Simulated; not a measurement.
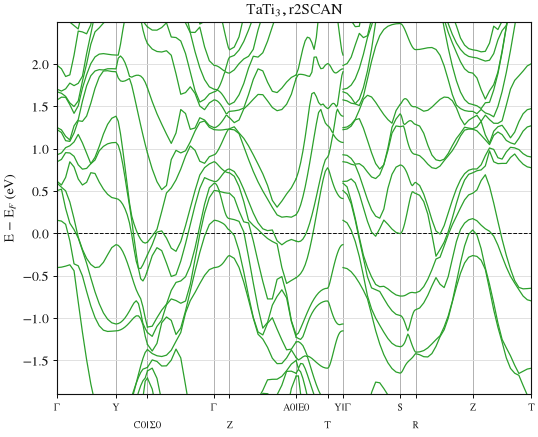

Band structure. Energies are counted from the Fermi level.

The input:

```
crystal:
  lattice:
    - [9.4931010978, 0.0, 0.0]
    - [0.0, 1.4915360969, 2.4903373071]
    - [0.0, -1.4915360969, 2.4903373071]
  atoms:
    - { symbol: Ti, position: [0.5, 0.0215995, 0.0215995] }
    - { symbol: Ti, position: [0.2542662323, 0.3737238603, 0.3737238603] }
    - { symbol: Ti, position: [0.7457337677, 0.3737238603, 0.3737238603] }
    - { symbol: Ta, position: [0.0, 0.9038987224, 0.9038987224] }
basis:
  ecutwfc: 500
kpoints:
  mp_grid: { grid: [6, 18, 18] }
  band_path:
    path:
      - [[0.0, 0.0, 0.0], [0.0, 0.5, 0.5], [0.0, 0.66032091, 0.33967909]]
      - [[0.0, 0.33967909, -0.33967909], [0.0, 0.0, 0.0], [0.5, 0.0, 0.0], [0.5, 0.33967909, -0.33967909]]
      - [[0.5, 0.66032091, 0.33967909], [0.5, 0.5, 0.5], [0.0, 0.5, 0.5]]
      - [[0.0, 0.0, 0.0], [0.0, 0.5, 0.0], [0.5, 0.5, 0.0], [0.5, 0.0, 0.0], [0.5, 0.5, 0.5]]
    npoints: 14
hamiltonian:
  xc: r2scan
scf:
  occupations: { method: gaussian, width: 0.1 }
  n_extra_bands: 10
output:
  forces: true
  stress: true
  eigenvalues: true
  populations: true
  dos: { projected: true, de: 0.02, nscf_kmesh: { grid: [8, 22, 22] } }
  bader: true
  write_density: true
  write_potential: true
  elf: true
  volumetric_format: npy
```

Launched with:
```bash
dft run input.yaml --threads 1 --pin off --max-ram 2560MiB --backend cpu --events-out ev --progress --plain --runs-dir out
```

Q: Metal, semiconductor or insulator?

A: A metal: 6 bands cross the Fermi level along this path.

Q: Which levels at Γ lie nearest to the Fermi level?

A: At Γ the nearest levels lie 0.40 eV below and 0.15 eV above the Fermi level.

The structure is an invented one, so it need not be a known or stable phase. Spin-orbit coupling is left out, which matters for Ta.

Run time: the r2SCAN single point behind this (4 atoms in its input) needed 3.7 min of wall time on one thread of Intel Xeon 6975P-C (Granite Rapids), with a peak memory of 1.6 GiB. The host was shared, and the program was a development build.
